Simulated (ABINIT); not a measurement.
BaO (Fm-3m): least direct gap against volume

The cell of BaO (Fm-3m) is scaled evenly and the response computed anew at each volume, on one mesh.

Cell: a, b, c = 3.889, 3.889, 3.889 Å (primitive vectors), 2 atoms.

Method: ABINIT 10.8.3, PBE, independent particles, k-mesh 10×10×10, Lorentzian half width 0.04 eV.

Launch of the response step: `optic optic.abi`. The series took 2.8 min in all, its band step included, on 4 threads of Arm Neoverse V2, on a shared host.

| V/V₀ | V (Å³, primitive cell) | least direct gap (eV) |
| --- | --- | --- |
| 0.94 | 39.10 | 1.692 |
| 0.97 | 40.35 | 1.823 |
| 1.00 | 41.59 | 1.938 |
| 1.03 | 42.84 | ? |
| 1.06 | 44.09 | 2.127 |

For small changes the quantity should be close to linear in ln V.

Working, on the rows shown:

| x = ln(V/V₀) | y = least direct gap |
| --- | --- |
| -0.0618754 | 1.692 |
| -0.0304592 | 1.823 |
| 0 | 1.938 |
| 0.0582689 | 2.127 |

Means: x̄ = -0.0085164, ȳ = 1.895. Σ(x − x̄)(y − ȳ) = 0.02827, Σ(x − x̄)² = 0.007861. Slope = 0.02827 / 0.007861 = 3.596; intercept = ȳ − slope · x̄ = 1.9256. The line misses the rows shown by at most 0.012 eV.

Problem. Predict the last column of the withheld row from the fit.

Solution. At x = 0.029559 the line gives y = 2.0319 eV. The run gave 2.039 eV, so the interpolation is off by 0.0071 eV, 1.6 % of the range in the table.

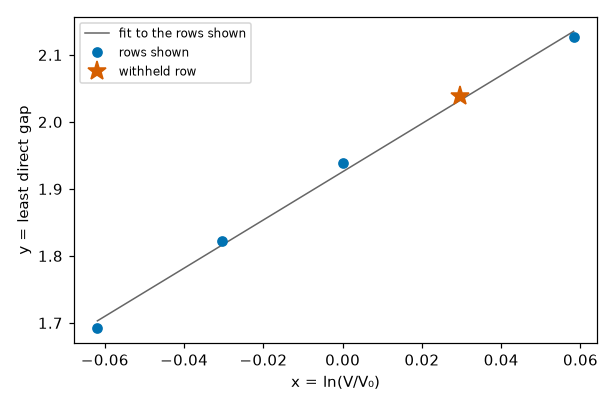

Between the rows on either side of x = 0 the slope is (2.039 − 1.823) / (0.029559 − (-0.030459)) = 3.599. That is a volume deformation potential of 3.6 eV: the least direct gap on this mesh narrows by 36 meV for each per cent of compression. The cell comes from an older database entry, whose edges can be off by a per cent or so. PBE gaps are as a rule too small. Spin-orbit coupling is left out.
